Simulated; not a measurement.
# KNaCl2: a test of stability by relaxation

This session takes KNaCl2 and sets out to relax the cell and disturb the structure and relax it again.

Program: an electronic-structure code. Level of theory: DFT r2SCAN, scalar-relativistic, plane waves, PAW. These are calculated values, not measurements.

2 further runs of the same task are left out: 2 that didn't finish.

## Step 1: The structure to begin with

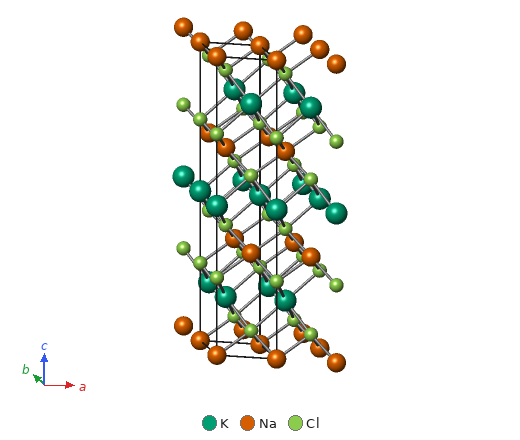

Start, viewed slightly off an axis; potassium teal, sodium orange, chlorine green. 2×2×1 cells are drawn. Atoms on the faces are drawn again on the opposite ones. The cell drawn here is the conventional one.

Structure file:

```cif
data_structure
_symmetry_space_group_name_H-M 'P 1'
_symmetry_Int_Tables_number 1
_cell_length_a 7.3552
_cell_length_b 7.3552
_cell_length_c 7.3552
_cell_angle_alpha 32.957
_cell_angle_beta 32.957
_cell_angle_gamma 32.957
_cell_volume 104.79
loop_
_atom_site_label
_atom_site_type_symbol
_atom_site_fract_x
_atom_site_fract_y
_atom_site_fract_z
_atom_site_occupancy
K1 K 0.50000 0.50000 0.50000 1
Na1 Na 0.00000 0.00000 0.00000 1
Cl1 Cl 0.74047 0.74047 0.74047 1
Cl2 Cl 0.25953 0.25953 0.25953 1
```

Source of the structure: the Materials Project (structure only).

## Step 2: Probe: one point at the start

Input file input.yaml:

```yaml
crystal:
  lattice:
    - [2.0863204489, 1.2045376728, 6.9494889109]
    - [-2.0863204489, 1.2045376728, 6.9494889109]
    - [0.0, -2.4090753456, 6.9494889109]
  atoms:
    - { symbol: K, position: [0.5, 0.5, 0.5] }
    - { symbol: Na, position: [0.0, 0.0, 0.0] }
    - { symbol: Cl, position: [0.7404658, 0.7404658, 0.7404658] }
    - { symbol: Cl, position: [0.2595342, 0.2595342, 0.2595342] }
basis:
  ecutwfc: 500
kpoints:
  mp_grid: { grid: [6, 6, 6] }
hamiltonian:
  xc: r2scan
scf:
  occupations: { method: gaussian, width: 0.1 }
output:
  forces: true
  stress: true
  eigenvalues: true
```

The run is started by

```bash
$ dft run input.yaml --threads 1 --pin off --max-ram 2560MiB --backend cpu --events-out ev --progress --plain --runs-dir out
```

Log (excerpt; [...] marks lines left out):

```text
Warning: RAYON_NUM_THREADS=1 ignored (pool sized by the plan → 1); use --threads N
[...]
Pseudopotentials: kind: paw
Pseudopotential: K, paw, valence charge 9, recommended cutoff 500 eV (meta_gga), K.paw
Pseudopotential: Na, paw, valence charge 9, recommended cutoff 500 eV (meta_gga), Na.paw
Pseudopotential: Cl, paw, valence charge 7, recommended cutoff 500 eV (meta_gga), Cl.paw
Functional definition: r2SCAN
[...]
Crystal: 4 atoms, lattice volume = 104.787 Å³
Basis set: ecut = 500 eV, 2689 PW (Γ), FFT grids on a1−a3, a2−a3, a3, exchange–correlation on 128×128×216 points (64 copies of the dense FFT grid, shifted against one another)
[...]
E sigma→0 (E₀):  -5206.723536 eV
Fermi energy:    3.649975 eV
[...]
--- Forces (eV/Å), atoms counted from 1 ---
  atom   1  K      0.00000000     0.00000000     0.00000000
  atom   2  Na     0.00000000     0.00000000     0.00000000
  atom   3  Cl     0.00000000    -0.00000000     0.01673301
  atom   4  Cl     0.00000000     0.00000000    -0.01673301
[...]
--- Stress (GPa, compression-positive) ---
        0.140727       0.000000      -0.000000
        0.000000       0.140727      -0.000000
       -0.000000      -0.000000       0.078207
  P = ⅓ Tr σ = 0.1199 GPa (1.199 kbar)
--- Band table (eV; the first three rows and the last of 32) ---
  k-point 0: bands = ["-50.2539", "-27.5378", "-20.6827", "-20.6561", "-20.6561", "-12.2155", "-12.1735", "-10.2289", "-10.2289", "-10.0310", "-0.7422", "0.4279", "0.4279", "0.7338", "0.7338", "0.7423", "6.5576", "8.7423", "9.4397", "10.4098"]
[...]
```

Wall time 9.3 s (1 thread of Arm Neoverse V2, shared host); peak memory 0.6 GiB.

From the probe: pressure 0.1 GPa, largest force 0.02 eV/Å, gap on this mesh 5.82 eV.

## Step 3: Full relaxation

input.yaml, as its differences from that of step 2:

```diff
@@ -17,3 +17,3 @@
 scf:
-  occupations: { method: gaussian, width: 0.1 }
+  occupations: { method: gaussian, width: 0.02 }
 output:
@@ -22 +22,6 @@
   eigenvalues: true
+relax:
+  adjacent_minimum: "off"
+  f_tol: 0.005
+  max_steps: 80
+  cell: { stress_tol: 0.05 }
```

The run is started by

```bash
$ dft run input.yaml --threads 1 --pin off --max-ram 2560MiB --backend cpu --events-out ev --progress --plain --runs-dir out
```

Log:

```text
Warning: RAYON_NUM_THREADS=1 ignored (pool sized by the plan → 1); use --threads N
basis.fft_grid_basis auto: the FFT boxes are laid along the combinations [[1, 0, -1], [0, 1, -1], [0, 0, 1]] of the cell's own vectors, 4.173, 4.173 and 7.355 Å long. The dense box has 32×32×54 points. Along the cell's own vectors, as sized, it would have 54×54×54, 2.85 times as many. Of the 12 symmetry operations that the crystal satisfies within crystal.symmetry.tolerance (time reversal apart; of a slab, those that keep its plane) the dense box along the cell's own vectors carries 12, and the one as laid loses 8 of those. basis.fft_grid_basis: typed keeps the cell's own vectors: state it where this run's energies or levels are differenced outside the engine with another run's, or held beside a run that keeps those vectors.
Engine: dft, aarch64-unknown-linux-gnu
[... 5 set-up lines as earlier in the session ...]
  parameter k0 = 0.174
  parameter k1 = 0.065
  parameter a1 = 4.9479
  exchange = r2scan_x(k0 = k0, k1 = k1, a1 = a1)
  correlation = r2scan_c
Crystal: 4 atoms, lattice volume = 104.787 Å³
Basis set: ecut = 500 eV, 2689 PW (Γ), FFT grids on a1−a3, a2−a3, a3, exchange–correlation on 128×128×216 points (64 copies of the dense FFT grid, shifted against one another)
Bands: 20, of which v1, the nominal top of the filled ones, is band 16 counted from 1 (15 counted from 0)
Symmetry: 12 space group operations
Space group: R-3m (ITA 166), of the structure as read, at distance tolerance 4.7e-5 Å
k-points: 32 of 216
Non-local potential: K, projectors of the file, l = 0: 3, l = 1: 2, l = 2: 2
Non-local potential: Na, projectors of the file, l = 0: 3, l = 1: 2, l = 2: 1
Non-local potential: Cl, projectors of the file, l = 0: 2, l = 1: 2, l = 2: 2
PAW form: soft (Blöchl's): semilocal exchange-correlation on the pseudo side does not see the compensation charge
PAW frozen core: K, regenerated for the run's functional (the file was generated under x = pbe(κ = 0.804, μ = 0.2195149727645171), c = pbe(β = 0.06672455060314922))
PAW frozen core: Na, regenerated for the run's functional (the file was generated under x = pbe(κ = 0.804, μ = 0.2195149727645171), c = pbe(β = 0.06672455060314922))
PAW frozen core: Cl, regenerated for the run's functional (the file was generated under x = pbe(κ = 0.804, μ = 0.2195149727645171), c = pbe(β = 0.06672455060314922))
PAW one-centre angular grid: K, 302 points (default); XC on 160 Gauss nodes
PAW one-centre angular grid: Na, 302 points (default); XC on 339 of its mesh's 2595 points in the sphere
PAW one-centre angular grid: Cl, 302 points (default); XC on 160 Gauss nodes
Initial density: superposition of atomic densities (neutral atoms: chi_scale 0, normalization atom), corrected by the library's trained network
Initial wavefunctions: pseudopotential atomic-orbital guess
Functional: x = r2scan, c = r2scan; τ floored in thin density (d = 2e-4 eV/Å³)
SCF iter   1: F=—  HF=-5206.697528 eV  |F-HF|=—  |Δ(HF+E_count)|=         —  Δρ=5.54e-3  dr2=1.74e-2  dr2_τ=3.15e-3  ethr=1.77e-3  ⟨swp⟩=7.2  Hψ=3387  notcnv=0
preconditioner: auto → Resta (q_TF=auto, 2.239 Å⁻¹)  ε∞=2.4  [insulator: Δε(μ)=5.838 eV  Ē_g=14.366 eV  σ=0.020 eV  W_gap=1.00  n_scr=22 (ndim 8)  ℏωp=17.0 eV  f_vac=0.059  D(μ)=0.00/eV (n_scr^D=0)  ε∞_Penn≈2.4]
SCF iter   2: F=—  HF=-5206.723603 eV  |F-HF|=—  |Δ(HF+E_count)|=   2.61e-2  Δρ=2.11e-3  dr2=2.34e-3  dr2_τ=2.88e-4  ethr=5.43e-5  ⟨swp⟩=3.0  Hψ=1665  notcnv=0
SCF iter   3: F=—  HF=-5206.723498 eV  |F-HF|=—  |Δ(HF+E_count)|=   1.05e-4  Δρ=5.83e-4  dr2=2.05e-4  dr2_τ=9.64e-6  ethr=7.33e-6  ⟨swp⟩=2.0  Hψ=1216  notcnv=0
SCF iter   4: F=—  HF=-5206.723536 eV  |F-HF|=—  |Δ(HF+E_count)|=   3.81e-5  Δρ=8.87e-5  dr2=6.83e-6  dr2_τ=1.57e-6  ethr=6.40e-7  ⟨swp⟩=2.4  Hψ=1056  notcnv=0
SCF iter   5: F=—  HF=-5206.723535 eV  |F-HF|=—  |Δ(HF+E_count)|=   7.93e-7  Δρ=2.21e-5  dr2=3.58e-7  dr2_τ=7.97e-8  ethr=2.13e-8  ⟨swp⟩=2.4  Hψ=1114  notcnv=0
SCF iter   6: F=-5206.723536 eV  HF=-5206.723536 eV  |F-HF|=1.60e-8  |Δ(HF+E_count)|=   3.84e-7  Δρ=3.65e-6  dr2=1.00e-8  dr2_τ=1.76e-9  ethr=3.13e-10  ⟨swp⟩=5.8  Hψ=2902  notcnv=0
SCF 1 converged in 6 iterations: F = -5206.723536 eV  dr2 = 1.00e-8
relax step   1: F+E_penalty+E_count = -5206.72353566 eV  Δ(F+E_penalty+E_count) = +0.000e0 eV  max|allowed force component| = 1.675e-2 eV/Å  Δτ_max = 0.0000 Å  P = +0.120 GPa  Ω = 104.787 Å³  (6 SCF iters, dr2 threshold 1.00e-7 eV, accepted)
Crystal: 4 atoms, lattice volume = 105.118 Å³
Basis set: ecut = 500 eV, 2701 PW (Γ), FFT grids on a1−a3, a2−a3, a3, exchange–correlation on 128×128×216 points (64 copies of the dense FFT grid, shifted against one another)
Initial density: handed on by an earlier stage of this run
Initial wavefunctions: those handed on with the density
iter 1 solved again at ethr=2.31e-7 eV; its pass at ethr=3.10e-3 eV (dr2=7.38e-5 eV) is discarded
SCF iter   1: F=—  HF=-5206.723598 eV  |F-HF|=—  |Δ(HF+E_count)|=         —  Δρ=2.11e-4  dr2=6.73e-5  dr2_τ=5.00e-4  ethr=2.31e-7  ⟨swp⟩=2.1  Hψ=3858  notcnv=0
preconditioner: auto → Resta (q_TF=auto, 2.238 Å⁻¹)  ε∞=2.4  [insulator: Δε(μ)=5.805 eV  Ē_g=14.318 eV  σ=0.020 eV  W_gap=1.00  n_scr=22 (ndim 8)  ℏωp=17.0 eV  f_vac=0.060  D(μ)=0.00/eV (n_scr^D=0)  ε∞_Penn≈2.4]
SCF iter   2: F=—  HF=-5206.723801 eV  |F-HF|=—  |Δ(HF+E_count)|=   2.03e-4  Δρ=7.04e-5  dr2=6.95e-6  dr2_τ=7.87e-7  ethr=2.10e-7  ⟨swp⟩=2.0  Hψ=1280  notcnv=0
SCF iter   3: F=—  HF=-5206.723796 eV  |F-HF|=—  |Δ(HF+E_count)|=   5.41e-6  Δρ=3.12e-5  dr2=1.21e-6  dr2_τ=9.17e-8  ethr=2.17e-8  ⟨swp⟩=2.0  Hψ=1057  notcnv=0
SCF iter   4: F=—  HF=-5206.723796 eV  |F-HF|=—  |Δ(HF+E_count)|=   5.00e-8  Δρ=7.47e-6  dr2=9.81e-8  dr2_τ=1.03e-8  ethr=3.78e-9  ⟨swp⟩=2.0  Hψ=1098  notcnv=0
SCF iter   5: F=-5206.723796 eV  HF=-5206.723796 eV  |F-HF|=2.18e-9  |Δ(HF+E_count)|=   1.54e-8  Δρ=1.75e-6  dr2=2.87e-9  dr2_τ=5.06e-10  ethr=1.55e-10  ⟨swp⟩=4.1  Hψ=2191  notcnv=0
SCF 2 converged in 5 iterations: F = -5206.723796 eV  dr2 = 2.87e-9
relax step   2: F+E_penalty+E_count = -5206.72379567 eV  Δ(F+E_penalty+E_count) = -2.600e-4 eV  max|allowed force component| = 2.254e-3 eV/Å  Δτ_max = 0.0043 Å  P = +0.055 GPa  Ω = 105.118 Å³  energy of the carried Pulay correction = -2.857e-5 eV  (5 SCF iters, dr2 threshold 4.96e-8 eV, accepted)
Crystal: 4 atoms, lattice volume = 105.401 Å³
iter 1 solved again at ethr=5.56e-8 eV; its pass at ethr=3.10e-3 eV (dr2=1.78e-5 eV) is discarded
SCF iter   1: F=—  HF=-5206.723648 eV  |F-HF|=—  |Δ(HF+E_count)|=         —  Δρ=9.92e-5  dr2=1.58e-5  dr2_τ=1.02e-4  ethr=5.56e-8  ⟨swp⟩=3.1  Hψ=3950  notcnv=0
preconditioner: auto → Resta (q_TF=auto, 2.237 Å⁻¹)  ε∞=2.4  [insulator: Δε(μ)=5.794 eV  Ē_g=14.310 eV  σ=0.020 eV  W_gap=1.00  n_scr=22 (ndim 8)  ℏωp=17.0 eV  f_vac=0.061  D(μ)=0.00/eV (n_scr^D=0)  ε∞_Penn≈2.4]
SCF iter   2: F=—  HF=-5206.723840 eV  |F-HF|=—  |Δ(HF+E_count)|=   1.93e-4  Δρ=5.32e-5  dr2=4.79e-6  dr2_τ=2.23e-7  ethr=4.93e-8  ⟨swp⟩=2.0  Hψ=1280  notcnv=0
SCF iter   3: F=—  HF=-5206.723836 eV  |F-HF|=—  |Δ(HF+E_count)|=   4.86e-6  Δρ=2.74e-5  dr2=6.78e-7  dr2_τ=1.31e-7  ethr=1.50e-8  ⟨swp⟩=2.0  Hψ=1088  notcnv=0
SCF iter   4: F=—  HF=-5206.723836 eV  |F-HF|=—  |Δ(HF+E_count)|=   1.17e-7  Δρ=8.51e-6  dr2=7.07e-8  dr2_τ=4.66e-9  ethr=2.12e-9  ⟨swp⟩=2.1  Hψ=906  notcnv=0
SCF iter   5: F=-5206.723836 eV  HF=-5206.723836 eV  |F-HF|=1.25e-9  |Δ(HF+E_count)|=   4.10e-8  Δρ=1.26e-6  dr2=1.61e-9  dr2_τ=3.47e-10  ethr=3.60e-11  ⟨swp⟩=3.0  Hψ=2412  notcnv=0
SCF 3 converged in 5 iterations: F = -5206.723836 eV  dr2 = 1.61e-9
relax step   3: F+E_penalty+E_count = -5206.72383578 eV  Δ(F+E_penalty+E_count) = -4.012e-5 eV  max|allowed force component| = 5.161e-4 eV/Å  Δτ_max = 0.0008 Å  P = -0.004 GPa  Ω = 105.401 Å³  energy of the carried Pulay correction = -5.294e-5 eV  (5 SCF iters, dr2 threshold 1.15e-8 eV, accepted)
Initial wavefunctions: pseudopotential atomic-orbital guess (no wavefunctions were taken with the density)
iter 1 solved again at ethr=1.64e-7 eV; its pass at ethr=3.10e-3 eV (dr2=5.26e-5 eV) is discarded
SCF iter   1: F=—  HF=-5206.723878 eV  |F-HF|=—  |Δ(HF+E_count)|=         —  Δρ=3.17e-5  dr2=2.37e-8  dr2_τ=2.48e-8  ethr=1.64e-7  ⟨swp⟩=3.5  Hψ=5222  notcnv=0
eigensolver tolerance schedule: the retry pair's looser diagonalisation over-reported the residual by 2223.73 of it (diagonalisation noise at 0.13 of the residual, at the tolerance the schedule requests for it); recorded, not acted on — ethr = c·dr2/N_el stays at c = 1.0e-1
preconditioner: auto → Resta (q_TF=auto, 2.237 Å⁻¹)  ε∞=2.4  [insulator: Δε(μ)=5.796 eV  Ē_g=14.314 eV  σ=0.020 eV  W_gap=1.00  n_scr=22 (ndim 8)  ℏωp=17.0 eV  f_vac=0.060  D(μ)=0.00/eV (n_scr^D=0)  ε∞_Penn≈2.4]
SCF iter   2: F=—  HF=-5206.723887 eV  |F-HF|=—  |Δ(HF+E_count)|=   8.76e-6  Δρ=1.59e-5  dr2=6.05e-9  dr2_τ=1.44e-7  ethr=7.39e-11  ⟨swp⟩=2.4  Hψ=1183  notcnv=0
SCF iter   3: F=—  HF=-5206.723886 eV  |F-HF|=—  |Δ(HF+E_count)|=   7.71e-7  Δρ=4.81e-7  dr2=1.35e-10  dr2_τ=8.68e-11  ethr=1.89e-11  ⟨swp⟩=2.0  Hψ=1152  notcnv=0
SCF iter   4: F=-5206.723886 eV  HF=-5206.723886 eV  |F-HF|=2.07e-10  |Δ(HF+E_count)|=  1.86e-10  Δρ=1.68e-7  dr2=2.17e-11  dr2_τ=6.57e-12  ethr=1.00e-12  ⟨swp⟩=4.5  Hψ=2364  notcnv=0
SCF 4 converged in 4 iterations: F = -5206.723886 eV  dr2 = 2.17e-11
relax step   4: F+E_penalty+E_count = -5206.72388609 eV  Δ(F+E_penalty+E_count) = -5.031e-5 eV  max|allowed force component| = 4.988e-4 eV/Å  Δτ_max = 0.0000 Å  P = -0.004 GPa  Ω = 105.401 Å³  stress off target by 1.25e-2 GPa  SCF on the basis re-selected at this cell (its energy is not comparable with the rows above)  (4 SCF iters)
basis re-selected at this cell: Δ(F+E_penalty+E_count) = -5.031e-5 eV, ΔP = +0.000 GPa vs the last step (what re-selecting the basis moved, of the pressure what is left beyond the Pulay correction that the steps carried, after the strain that the cell walked since its last selection, with what the two solves' SCF thresholds leave and, on support functions, any second-order correction that the steps lacked; it is no measure of the basis error at this ecutwfc). This SCF's stress stands 1.25e-2 GPa from its target on what of the cell is left free (relax.cell.stress_tol is 5.00e-2 GPa) and its largest allowed force component is 4.99e-4 eV/Å (relax.f_tol is 5.00e-3 eV/Å): within both
SCF converged after 4 iterations
Free energy (F): -5206.723886 eV
Harris-Foulkes:  -5206.723886 eV  (|F-HF|=2.07e-10)
Internal energy: -5206.723886 eV  (E = F + TS)
E sigma→0 (E₀):  -5206.723886 eV
Fermi energy:    3.597389 eV
--- Per-component energies (eV) ---
  E_band       = -389.530727
  E_kinetic    = 698.535946
  E_local      = -2387.731508  (includes V_loc(G=0)·N_el)
  E_nonlocal   = 184.974697
  E_hartree    = 833.269627
  E_xc         = -380.645459
  E_vxc        = -513.581744  (∫ρ·V_xc dr)
  E_paw        = -2388.844232  (= ΣΔE_a)
  E_vpaw       = -68.864174  (= ΣTr[D̂ρ^β])
  E_aug_tail   = 0.000068  (compensation charges beyond the density's cutoff)
  E_vtau       = 30.596671  (kinetic-family band-sum trace: ∫τ·v_τ [+ j·A + Jᵃ·Aᵃ] dr)
  E_ewald      = -1765.787759
  E_core_change = -0.495266  (= ΣΔE_core)
  E_smearing   = -0.000000  (= −TS)
  E_closure    = 0.000000  (closes the sum)
  Σ components = -5206.723886   (vs F -5206.723886, Δ=0.00e0)
--- Forces (eV/Å), atoms counted from 1 ---
  atom   1  K      0.00000000     0.00000000     0.00000000
  atom   2  Na    -0.00000000    -0.00000000     0.00000000
  atom   3  Cl    -0.00000000    -0.00000000     0.00049885
  atom   4  Cl     0.00000000     0.00000000    -0.00049885
  max |Σ_I F_I| component: 1.08e-19 eV/Å
--- Stress (GPa, compression-positive) ---
        0.000028       0.000000       0.000000
        0.000000       0.000028      -0.000000
        0.000000      -0.000000      -0.012468
  P = ⅓ Tr σ = -0.0041 GPa (-0.041 kbar)
--- Band table (eV; the first three rows and the last of 32) ---
  k-point 0: bands = ["-50.3241", "-27.5778", "-20.7521", "-20.7258", "-20.7258", "-12.2494", "-12.2095", "-10.2698", "-10.2698", "-10.0752", "-0.7716", "0.3819", "0.3819", "0.6855", "0.6855", "0.6995", "6.4953", "8.6810", "9.4137", "10.3612"]
  k-point 1: bands = ["-50.3241", "-27.5742", "-20.7511", "-20.7289", "-20.7264", "-12.2361", "-12.1623", "-10.2813", "-10.2769", "-10.1187", "-0.6266", "0.1704", "0.3184", "0.3315", "0.6179", "0.6266", "7.1639", "8.9359", "9.6015", "10.2586"]
  k-point 2: bands = ["-50.3240", "-27.5670", "-20.7493", "-20.7351", "-20.7276", "-12.1873", "-12.0880", "-10.3074", "-10.3042", "-10.1867", "-0.4886", "-0.2464", "-0.0734", "0.2225", "0.4492", "0.5268", "8.4882", "8.6122", "10.2340", "10.3902"]
  k-point 31: bands = ["-50.3241", "-27.5778", "-20.7520", "-20.7258", "-20.7258", "-12.3781", "-12.0644", "-10.2699", "-10.2699", "-10.0959", "-0.3252", "0.0915", "0.5124", "0.5124", "0.5471", "0.5471", "7.7946", "7.8975", "8.8923", "10.5846"]
--- Relaxed structure (3 steps of the walk, 3 accepted, 1 SCFs on fresh bases) ---
  F+E_penalty+E_count = -5206.72388609 eV   max|allowed force component| = 4.988e-4 eV/Å   (the final SCF, on the basis selected at the relaxed cell)
  cell:  # Å, volume = 105.4014 Å³
    - [2.0923246951681698, 1.208004225987445, 6.950206645474409]
    - [-2.0923246951681698, 1.208004225987445, 6.950206645474409]
    - [4.3050460450422634e-33, -2.4160084519748892, 6.950206645474409]
  atoms:
    - { symbol: K, position: [0.49999999999999994, 0.49999999999999994, 0.5] }
    - { symbol: Na, position: [-2.600196423041928e-21, -2.6001964230419354e-21, -2.6001964230419237e-21] }
    - { symbol: Cl, position: [0.7407095210635086, 0.7407095210635086, 0.7407095210635086] }
    - { symbol: Cl, position: [0.2592904789364914, 0.2592904789364914, 0.2592904789364914] }
```

It took 36 s on 1 thread of Arm Neoverse V2, shared host; peak memory 0.64 GiB.

The steps of the relaxation:

| step | energy from step 1 (eV/cell) | largest force component (eV/Å) | pressure (GPa) | volume (Å³) |
| --- | --- | --- | --- | --- |
| 1 | 0.0000 | 0.0168 | 0.12 | 104.79 |
| 2 | -0.0003 | 0.0023 | 0.05 | 105.12 |
| 3 | -0.0003 | 0.0005 | 0.00 | 105.40 |
| 4 | -0.0003 | 0.0005 | 0.00 | 105.40 |

Step 1 is the start. Step 4 repeats the geometry before it on a plane-wave basis chosen anew for that cell, so its energy need not be comparable with the rows above.

Lengths and angles in the start's conventional setting:

|  | before | after | change |
| --- | --- | --- | --- |
| a (Å) | 4.173 | 4.185 | +0.3 % |
| b (Å) | 4.173 | 4.185 | +0.3 % |
| c (Å) | 20.848 | 20.851 | 0.0 % |
| volume (Å³/atom) | 26.20 | 26.35 | +0.6 % |
| shortest distance (Å) | 2.858 | 2.867 | +0.3 % |
| space group (0.01 Å) | R-3m | R-3m | same |

The run keeps the 12 symmetry operations of the start, so it could not have lowered the symmetry.

(Part 1 of 3 ends here.)
